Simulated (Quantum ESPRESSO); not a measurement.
**Run report: Al$_{2}$BSe$_{3}$, fields calculation (part 1 of 2)**

Al$_{2}$BSe$_{3}$ (Cmmm, 6 atoms in the cell), computed with Kohn-Sham DFT of a periodic cell, PBE, SG15 PBE 1.2, no spin polarisation (Quantum ESPRESSO 7.5).

The structure was made by swapping elements on the sites of another compound; it need not be a known phase.

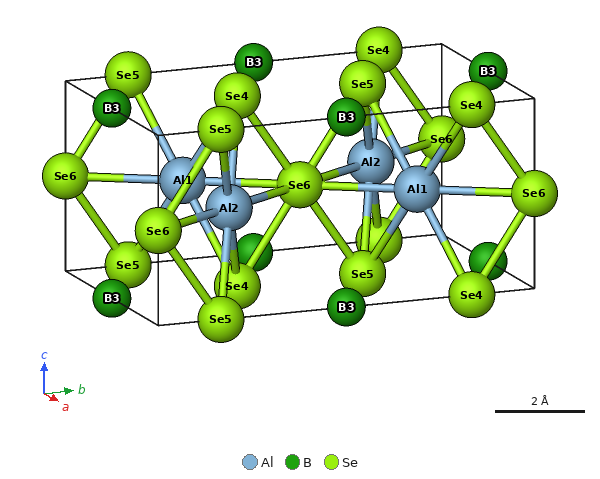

Fig. 1: The structure (ball-and-stick view of the cell 2 times as large as that of the calculation, set on its symmetry axes, seen slightly off an axis; atoms are numbered from 1 in the order of the input). An atom can appear more than once, as a periodic image.

### The input
```
&CONTROL
  calculation = 'scf'
  prefix = 'pwscf'
  outdir = './tmp'
  pseudo_dir = './pseudo'
  tprnfor = .true.
  tstress = .true.
  disk_io = 'low'
/
&SYSTEM
  ibrav = 0
  nat = 6
  ntyp = 3
  ecutwfc = 38
  nbnd = 31
  occupations = 'smearing'
  smearing = 'mp'
  degauss = 0.00999582
  tot_charge = -0.5
/
&ELECTRONS
  conv_thr = 1.2d-09
  electron_maxstep = 120
  mixing_beta = 0.5
  diagonalization = 'cg'
/
ATOMIC_SPECIES
Al    26.9815 Al_ONCV_PBE-1.2.upf
B     10.8100 B_ONCV_PBE-1.2.upf
Se    78.9710 Se_ONCV_PBE-1.2.upf
CELL_PARAMETERS angstrom
   2.7675792400   -4.5926284200    0.0000000000
   2.7675792400    4.5926284200    0.0000000000
   0.0000000000    0.0000000000    4.4253151300
ATOMIC_POSITIONS crystal
Al     0.0000000000    0.5000000000    0.5000000000
Al     0.5000000000    0.0000000000    0.5000000000
B      0.5000000000    0.5000000000    0.0000000000
Se     0.1665857500    0.8334142500    0.0000000000
Se     0.8334142500    0.1665857500    0.0000000000
Se     0.0000000000    0.0000000000    0.5000000000
K_POINTS automatic
6 6 6 0 0 0
```

### File pp_density.in
```
&INPUTPP
  prefix = 'pwscf'
  outdir = './tmp'
  filplot = 'density.dat'
  plot_num = 0
/
&PLOT
  nfile = 1
  filepp(1) = 'density.dat'
  iflag = 3
  output_format = 6
  fileout = 'density.cube'
/
```

### File pp_potential.in
```
&INPUTPP
  prefix = 'pwscf'
  outdir = './tmp'
  filplot = 'potential.dat'
  plot_num = 11
/
&PLOT
  nfile = 1
  filepp(1) = 'potential.dat'
  iflag = 3
  output_format = 6
  fileout = 'potential.cube'
/
```

### File pp_elf.in
```
&INPUTPP
  prefix = 'pwscf'
  outdir = './tmp'
  filplot = 'elf.dat'
  plot_num = 8
/
&PLOT
  nfile = 1
  filepp(1) = 'elf.dat'
  iflag = 3
  output_format = 6
  fileout = 'elf.cube'
/
```

### File pp_potential_ks.in
```
&INPUTPP
  prefix = 'pwscf'
  outdir = './tmp'
  filplot = 'potential_ks.dat'
  plot_num = 1
/
&PLOT
  nfile = 1
  filepp(1) = 'potential_ks.dat'
  iflag = 3
  output_format = 6
  fileout = 'potential_ks.cube'
/
```

Command:
```bash
OMP_NUM_THREADS=1 pw.x -in pw.in > pw.out
OMP_NUM_THREADS=1 pp.x -in pp_density.in > pp_density.out
OMP_NUM_THREADS=1 pp.x -in pp_potential.in > pp_potential.out
OMP_NUM_THREADS=1 pp.x -in pp_elf.in > pp_elf.out
OMP_NUM_THREADS=1 pp.x -in pp_potential_ks.in > pp_potential_ks.out
```

### What the program printed
```
This program is part of the open-source Quantum ESPRESSO suite
     for quantum simulation of materials; please cite
         "P. Giannozzi et al., J. Phys.:Condens. Matter 21 395502 (2009);
         "P. Giannozzi et al., J. Phys.:Condens. Matter 29 465901 (2017);
         "P. Giannozzi et al., J. Chem. Phys. 152 154105 (2020);
          URL
     in publications or presentations arising from this work. More details at

     Message from routine setup:
     using ibrav=0 with symmetry is DISCOURAGED, use correct ibrav instead

     G-vector sticks info
     --------------------
     sticks:   dense  smooth     PW     G-vecs:    dense   smooth      PW
     Sum        1095    1095    345                24019    24019    4167

     Using Slab Decomposition

     bravais-lattice index     =            0
     lattice parameter (alat)  =      10.1328  a.u.
     unit-cell volume          =     759.1580 (a.u.)^3
     number of atoms/cell      =            6
     number of atomic types    =            3
     number of electrons       =        43.50
     number of Kohn-Sham states=           31
     kinetic-energy cutoff     =      38.0000  Ry
     charge density cutoff     =     152.0000  Ry
     scf convergence threshold =      1.2E-09
     mixing beta               =       0.5000
     number of iterations used =            8  plain     mixing
     Exchange-correlation= PBE
                           (   1   4   3   4   0   0   0)

     celldm(1)=  10.132832  celldm(2)=   0.000000  celldm(3)=   0.000000
     celldm(4)=   0.000000  celldm(5)=   0.000000  celldm(6)=   0.000000

     crystal axes: (cart. coord. in units of alat)
               a(1) = (   0.516141  -0.856504   0.000000 )
               a(2) = (   0.516141   0.856504   0.000000 )
               a(3) = (   0.000000   0.000000   0.825301 )

     reciprocal axes: (cart. coord. in units 2 pi/alat)
               b(1) = (  0.968728 -0.583769  0.000000 )
               b(2) = (  0.968728  0.583769 -0.000000 )
               b(3) = ( -0.000000  0.000000  1.211680 )

     PseudoPot. # 1 for Al read from file:
     Al_ONCV_PBE-1.2.upf
     Pseudo is Norm-conserving, Zval = 11.0
     Generated using ONCVPSP code by D. R. Hamann
     Using radial grid of  602 points,  4 beta functions with:
                l(1) =   0
                l(2) =   0
                l(3) =   1
                l(4) =   1

     PseudoPot. # 2 for B  read from file:
     B_ONCV_PBE-1.2.upf
     Pseudo is Norm-conserving, Zval =  3.0
     Generated using ONCVPSP code by D. R. Hamann
     Using radial grid of  602 points,  4 beta functions with:
                l(1) =   0
                l(2) =   0
                l(3) =   1
                l(4) =   1

     PseudoPot. # 3 for Se read from file:
     Se_ONCV_PBE-1.2.upf
     Pseudo is Norm-conserving, Zval =  6.0
     Generated using ONCVPSP code by D. R. Hamann
     Using radial grid of  602 points,  6 beta functions with:
                l(1) =   0
                l(2) =   0
                l(3) =   1
                l(4) =   1
                l(5) =   2
                l(6) =   2

     atomic species   valence    mass     pseudopotential
     Al               11.00    26.98150     Al( 1.00)
     B                 3.00    10.81000     B ( 1.00)
     Se                6.00    78.97100     Se( 1.00)

      8 Sym. Ops., with inversion, found

   Cartesian axes

     site n.     atom                  positions (alat units)
         1        Al     tau(   1) = (   0.2580703   0.4282519   0.4126503  )
         2        Al     tau(   2) = (   0.2580703  -0.4282519   0.4126503  )
         3        B      tau(   3) = (   0.5161407   0.0000000   0.0000000  )
         4        Se     tau(   4) = (   0.5161407   0.5711412   0.0000000  )
         5        Se     tau(   5) = (   0.5161407  -0.5711412   0.0000000  )
         6        Se     tau(   6) = (   0.0000000   0.0000000   0.4126503  )

     number of k points=    52  Methfessel-Paxton smearing, width (Ry)=  0.0100
                       cart. coord. in units 2pi/alat
        k(    1) = (   0.0000000   0.0000000   0.0000000), wk =   0.0092593
        k(    2) = (   0.0000000   0.0000000   0.2019466), wk =   0.0185185
        k(    3) = (   0.0000000   0.0000000   0.4038932), wk =   0.0185185
        k(    4) = (   0.0000000   0.0000000  -0.6058398), wk =   0.0092593
        k(    5) = (   0.1614547   0.0972948   0.0000000), wk =   0.0370370
        k(    6) = (   0.1614547   0.0972948   0.2019466), wk =   0.0740741
        k(    7) = (   0.1614547   0.0972948   0.4038932), wk =   0.0740741
        k(    8) = (   0.1614547   0.0972948  -0.6058398), wk =   0.0370370
        k(    9) = (   0.3229094   0.1945895   0.0000000), wk =   0.0370370
        k(   10) = (   0.3229094   0.1945895   0.2019466), wk =   0.0740741
        k(   11) = (   0.3229094   0.1945895   0.4038932), wk =   0.0740741
        k(   12) = (   0.3229094   0.1945895  -0.6058398), wk =   0.0370370
        k(   13) = (  -0.4843641  -0.2918843   0.0000000), wk =   0.0185185
        k(   14) = (  -0.4843641  -0.2918843   0.2019466), wk =   0.0370370
        k(   15) = (  -0.4843641  -0.2918843   0.4038932), wk =   0.0370370
        k(   16) = (  -0.4843641  -0.2918843  -0.6058398), wk =   0.0185185
        k(   17) = (   0.3229094   0.0000000   0.0000000), wk =   0.0185185
        k(   18) = (   0.3229094   0.0000000   0.2019466), wk =   0.0370370
        k(   19) = (   0.3229094   0.0000000   0.4038932), wk =   0.0370370
        k(   20) = (   0.3229094   0.0000000  -0.6058398), wk =   0.0185185
        k(   21) = (   0.4843641   0.0972948   0.0000000), wk =   0.0370370
        k(   22) = (   0.4843641   0.0972948   0.2019466), wk =   0.0740741
        k(   23) = (   0.4843641   0.0972948   0.4038932), wk =   0.0740741
        k(   24) = (   0.4843641   0.0972948  -0.6058398), wk =   0.0370370
        k(   25) = (  -0.3229094  -0.3891790   0.0000000), wk =   0.0370370
        k(   26) = (  -0.3229094  -0.3891790   0.2019466), wk =   0.0740741
        k(   27) = (  -0.3229094  -0.3891790   0.4038932), wk =   0.0740741
        k(   28) = (  -0.3229094  -0.3891790  -0.6058398), wk =   0.0370370
        k(   29) = (  -0.1614547  -0.2918843   0.0000000), wk =   0.0370370
        k(   30) = (  -0.1614547  -0.2918843   0.2019466), wk =   0.0740741
        k(   31) = (  -0.1614547  -0.2918843   0.4038932), wk =   0.0740741
        k(   32) = (  -0.1614547  -0.2918843  -0.6058398), wk =   0.0370370
        k(   33) = (   0.0000000  -0.1945895   0.0000000), wk =   0.0185185
        k(   34) = (   0.0000000  -0.1945895   0.2019466), wk =   0.0370370
        k(   35) = (   0.0000000  -0.1945895   0.4038932), wk =   0.0370370
        k(   36) = (   0.0000000  -0.1945895  -0.6058398), wk =   0.0185185
        k(   37) = (   0.6458188   0.0000000   0.0000000), wk =   0.0185185
        k(   38) = (   0.6458188   0.0000000   0.2019466), wk =   0.0370370
        k(   39) = (   0.6458188   0.0000000   0.4038932), wk =   0.0370370
        k(   40) = (   0.6458188   0.0000000  -0.6058398), wk =   0.0185185
        k(   41) = (  -0.1614547  -0.4864738   0.0000000), wk =   0.0370370
        k(   42) = (  -0.1614547  -0.4864738   0.2019466), wk =   0.0740741
        k(   43) = (  -0.1614547  -0.4864738   0.4038932), wk =   0.0740741
        k(   44) = (  -0.1614547  -0.4864738  -0.6058398), wk =   0.0370370
        k(   45) = (  -0.0000000  -0.3891790   0.0000000), wk =   0.0185185
        k(   46) = (  -0.0000000  -0.3891790   0.2019466), wk =   0.0370370
        k(   47) = (  -0.0000000  -0.3891790   0.4038932), wk =   0.0370370
        k(   48) = (  -0.0000000  -0.3891790  -0.6058398), wk =   0.0185185
        k(   49) = (  -0.9687282   0.0000000   0.0000000), wk =   0.0092593
        k(   50) = (  -0.9687282   0.0000000   0.2019466), wk =   0.0185185
        k(   51) = (  -0.9687282   0.0000000   0.4038932), wk =   0.0185185
        k(   52) = (  -0.9687282   0.0000000  -0.6058398), wk =   0.0092593

     Dense  grid:    24019 G-vectors     FFT dimensions: (  40,  40,  36)

     Initial potential from superposition of free atoms

     starting charge      42.7660, renormalised to      43.5000
     Starting wfcs are random

     Self-consistent Calculation

     iteration #  1     ecut=    38.00 Ry     beta= 0.50
     CG style diagonalization
     ethr =  1.00E-02,  avg # of iterations =  9.9

     Threshold (ethr) on eigenvalues was too large:
     Diagonalizing with lowered threshold

     CG style diagonalization
     c_bands:  1 eigenvalues not converged
     c_bands:  1 eigenvalues not converged
     ethr =  4.56E-04,  avg # of iterations =  5.9

     total energy              =    -338.26411248 Ry
     estimated scf accuracy    <       0.20807946 Ry

     iteration #  2     ecut=    38.00 Ry     beta= 0.50
     CG style diagonalization
     ethr =  4.78E-04,  avg # of iterations =  3.3

     total energy              =    -338.29533046 Ry
     estimated scf accuracy    <       0.08563772 Ry

     iteration #  3     ecut=    38.00 Ry     beta= 0.50
     CG style diagonalization
     ethr =  1.97E-04,  avg # of iterations =  3.1

     total energy              =    -338.30733928 Ry
     estimated scf accuracy    <       0.02931868 Ry

     iteration #  4     ecut=    38.00 Ry     beta= 0.50
     CG style diagonalization
     ethr =  6.74E-05,  avg # of iterations =  3.2

     total energy              =    -338.31383966 Ry
     estimated scf accuracy    <       0.00592392 Ry

     iteration #  5     ecut=    38.00 Ry     beta= 0.50
     CG style diagonalization
     c_bands:  1 eigenvalues not converged
     c_bands:  1 eigenvalues not converged
     ethr =  1.36E-05,  avg # of iterations =  3.8

     total energy              =    -338.31541498 Ry
     estimated scf accuracy    <       0.00030335 Ry

     iteration #  6     ecut=    38.00 Ry     beta= 0.50
     CG style diagonalization
     c_bands:  1 eigenvalues not converged
     c_bands:  1 eigenvalues not converged
     ethr =  6.97E-07,  avg # of iterations =  4.0

     total energy              =    -338.31548174 Ry
     estimated scf accuracy    <       0.00007786 Ry

     iteration #  7     ecut=    38.00 Ry     beta= 0.50
     CG style diagonalization
     ethr =  1.79E-07,  avg # of iterations =  3.5

     total energy              =    -338.31549578 Ry
     estimated scf accuracy    <       0.00001102 Ry

     iteration #  8     ecut=    38.00 Ry     beta= 0.50
     CG style diagonalization
     ethr =  2.53E-08,  avg # of iterations =  3.3

     total energy              =    -338.31549634 Ry
     estimated scf accuracy    <       0.00000191 Ry

     iteration #  9     ecut=    38.00 Ry     beta= 0.50
     CG style diagonalization
     ethr =  4.39E-09,  avg # of iterations =  3.8

     total energy              =    -338.31549717 Ry
     estimated scf accuracy    <       0.00000104 Ry

     iteration # 10     ecut=    38.00 Ry     beta= 0.50
     CG style diagonalization
     ethr =  2.38E-09,  avg # of iterations =  3.0

     total energy              =    -338.31549726 Ry
     estimated scf accuracy    <       0.00000005 Ry

     iteration # 11     ecut=    38.00 Ry     beta= 0.50
     CG style diagonalization
     ethr =  1.05E-10,  avg # of iterations =  4.0

     total energy              =    -338.31549729 Ry
     estimated scf accuracy    <          5.9E-09 Ry

     iteration # 12     ecut=    38.00 Ry     beta= 0.50
     CG style diagonalization
     ethr =  1.36E-11,  avg # of iterations =  3.2
```

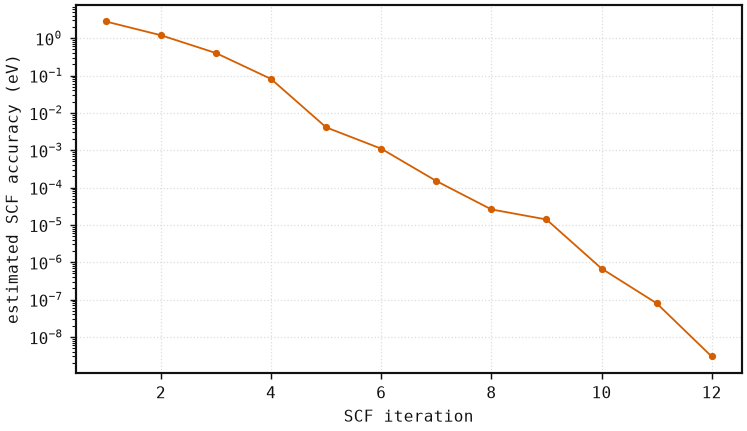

Fig. 2: Convergence of the self-consistent field: estimated SCF accuracy against the iteration. The field takes 12 iterations in all.

```
     End of self-consistent calculation

          k = 0.0000 0.0000 0.0000 (  2975 PWs)   bands (ev):

   -95.6666 -95.6565 -57.3005 -57.2947 -57.2729 -57.2721 -57.2398 -57.2179
    -8.0290  -4.7669  -3.8747   1.3087   2.1686   2.3953   3.1231   3.3492
     3.4776   4.8139   4.9656   6.9666   7.5284   7.8566   9.5098  10.0221
    10.2742  10.6222  10.7817  10.8254  12.7673  13.7666  14.0097

          k = 0.0000 0.0000 0.2019 (  2961 PWs)   bands (ev):

   -95.6640 -95.6441 -57.3010 -57.2922 -57.2747 -57.2674 -57.2384 -57.2182
    -7.8456  -4.6750  -4.3303   0.8995   2.3634   2.5541   2.9068   3.2975
     4.0149   4.5646   5.2284   6.8263   7.2647   8.3154   8.9499   9.4506
     9.5487  10.6572  10.8959  12.8376  13.4409  14.4548  15.2534

          k = 0.0000 0.0000 0.4039 (  3002 PWs)   bands (ev):

   -95.6904 -95.6682 -57.3005 -57.2966 -57.2783 -57.2758 -57.2441 -57.2184
    -7.3056  -5.3577  -4.4685   1.0822   1.1111   2.9538   3.1966   3.3598
     3.7855   5.0096   6.1350   6.4197   6.7583   7.5959   8.1779   9.6913
    10.7323  11.0666  11.1411  14.1051  14.6730  15.3408  15.3697

          k = 0.0000 0.0000-0.6058 (  2984 PWs)   bands (ev):

   -95.6771 -95.6589 -57.2977 -57.2954 -57.2753 -57.2736 -57.2429 -57.2184
    -6.5216  -6.3595  -4.3500   0.6280   1.6765   2.2551   3.2350   3.3524
     4.2518   5.4075   5.4230   6.0935   6.9663   7.5152   9.0277   9.8054
    10.7719  11.0225  11.1079  14.4873  15.2494  15.6254  15.9514

          k = 0.1615 0.0973 0.0000 (  2993 PWs)   bands (ev):

   -95.6738 -95.6708 -57.3013 -57.2962 -57.2751 -57.2730 -57.2393 -57.2221
    -7.9600  -5.0049  -3.7550   1.3921   1.6252   2.2778   3.2128   3.6536
     4.0225   4.5443   5.3395   6.9265   7.6390   7.9967   9.3036   9.5512
     9.8955  10.4569  10.9784  11.0944  13.2647  14.1370  14.4927

          k = 0.1615 0.0973 0.2019 (  2990 PWs)   bands (ev):

   -95.6733 -95.6689 -57.3006 -57.2959 -57.2758 -57.2719 -57.2398 -57.2222
    -7.7769  -4.9307  -4.1936   0.8858   2.0039   2.1908   2.8655   3.9022
     4.1941   5.0726   5.3902   6.6564   7.1537   8.4059   8.9887   9.5779
     9.9454  10.1454  10.5544  12.8861  13.6059  14.1462  14.9863

          k = 0.1615 0.0973 0.4039 (  3007 PWs)   bands (ev):

   -95.6876 -95.6757 -57.3010 -57.2983 -57.2770 -57.2768 -57.2409 -57.2212
    -7.2379  -5.3307  -4.6093   0.6379   1.3391   2.4654   3.2192   3.4749
     4.1565   5.4490   6.2678   6.5184   6.9116   7.9370   8.7023   9.7294
    10.0097  10.7081  11.2280  13.8594  14.2661  14.6167  15.1972

          k = 0.1615 0.0973-0.6058 (  2996 PWs)   bands (ev):

   -95.6828 -95.6669 -57.3005 -57.2978 -57.2762 -57.2753 -57.2405 -57.2184
    -6.4303  -6.3306  -4.5114   0.2462   1.9655   2.1581   2.8176   3.5759
     4.0500   5.7997   6.0183   6.1989   7.2978   8.3510   8.9674   9.8479
    10.1286  10.8768  10.9268  14.2549  14.4320  14.5382  15.8315

          k = 0.3229 0.1946 0.0000 (  3010 PWs)   bands (ev):

   -95.6884 -95.6773 -57.3008 -57.2998 -57.2762 -57.2750 -57.2383 -57.2258
    -7.8007  -5.4103  -3.6030   1.0176   1.5919   2.1379   3.2325   4.0403
     4.2104   4.9840   6.0944   7.1161   7.5415   7.8015   8.8384   8.8605
     9.4546  10.1690  11.8128  12.0180  13.0061  13.9116  14.2936

          k = 0.3229 0.1946 0.2019 (  2994 PWs)   bands (ev):

   -95.6762 -95.6713 -57.3018 -57.2990 -57.2742 -57.2730 -57.2365 -57.2241
    -7.6183  -5.3168  -4.0583   0.8922   1.3706   1.7706   3.2510   4.3498
     4.9128   5.4832   5.7102   6.5586   7.0350   8.5175   9.0704   9.4250
     9.6248  10.0438  10.9298  12.6540  13.3599  13.5899  14.6399

          k = 0.3229 0.1946 0.4039 (  3004 PWs)   bands (ev):

   -95.6809 -95.6793 -57.3009 -57.2989 -57.2767 -57.2755 -57.2364 -57.2257
    -7.0818  -5.2796  -4.8978   0.2222   1.3438   1.7916   3.3905   4.0747
     4.2825   5.9120   6.5446   7.1779   7.6246   8.6384   8.7784   9.2110
     9.8937  10.5339  11.0838  12.5723  13.1328  14.4772  14.8470

          k = 0.3229 0.1946-0.6058 (  3004 PWs)   bands (ev):

   -95.6858 -95.6741 -57.3001 -57.2987 -57.2770 -57.2756 -57.2371 -57.2251
    -6.2707  -6.1923  -4.8814  -0.2551   1.9723   2.2197   2.3145   3.5192
     4.4758   6.5813   6.6714   7.0340   7.9643   8.9239   9.2598   9.5516
     9.8658  10.4145  10.9784  12.4814  13.0514  14.0640  15.2823

          k =-0.4844-0.2919 0.0000 (  3010 PWs)   bands (ev):

   -95.6830 -95.6828 -57.3003 -57.2997 -57.2756 -57.2756 -57.2326 -57.2319
    -7.7059  -5.6058  -3.5472   0.7972   1.7170   2.1148   3.0730   3.7857
     4.9350   5.7214   5.9558   6.9202   7.2050   7.8811   8.6340   8.6817
     9.4004  10.3764  12.4486  12.4588  12.9237  13.2627  13.3107

          k =-0.4844-0.2919 0.2019 (  3002 PWs)   bands (ev):

   -95.6781 -95.6778 -57.3002 -57.2996 -57.2742 -57.2742 -57.2319 -57.2311
    -7.5238  -5.5021  -4.0098   0.9200   1.1768   1.5152   3.4253   4.7046
     5.4589   5.5773   5.9146   6.0896   6.8374   8.6576   8.9306   9.4442
     9.8516  10.2170  11.3344  11.9803  12.5715  13.5120  14.7652

          k =-0.4844-0.2919 0.4039 (  3008 PWs)   bands (ev):

   -95.6827 -95.6823 -57.3006 -57.3003 -57.2767 -57.2766 -57.2312 -57.2308
    -6.9888  -5.2648  -5.0412   0.0571   1.3695   1.4862   3.5259   3.8531
     5.1867   5.8251   6.6392   7.0491   8.2231   8.8998   9.0760   9.5783
     9.6498   9.9364  11.5667  11.9208  12.2591  14.0714  14.7719

          k =-0.4844-0.2919-0.6058 (  2996 PWs)   bands (ev):

   -95.6761 -95.6759 -57.2985 -57.2981 -57.2766 -57.2766 -57.2309 -57.2304
    -6.2396  -6.0104  -5.1258  -0.4542   1.9013   1.9853   2.5003   3.2009
     5.6456   5.8814   7.4279   7.5395   8.1441   8.6191   9.3790   9.6205
    10.2052  10.6768  11.1168  11.6123  12.2424  13.4819  14.8588

          k = 0.3229 0.0000 0.0000 (  2982 PWs)   bands (ev):

   -95.6719 -95.6614 -57.3005 -57.2958 -57.2738 -57.2732 -57.2374 -57.2223
    -7.8652  -5.2069  -3.7415   0.9998   1.5122   2.6119   3.4277   3.5429
     4.2694   4.8232   5.9643   6.6691   7.4366   7.9416   9.1044   9.2716
     9.3399  10.3289  11.4054  12.3363  12.9293  13.9631  14.3527
```

Cost: the Quantum ESPRESSO run behind this (6 atoms in its input) took 3.1 min on one thread of Intel Xeon Platinum 8175M (Skylake/Cascade Lake). The host was shared, so the time is rough.
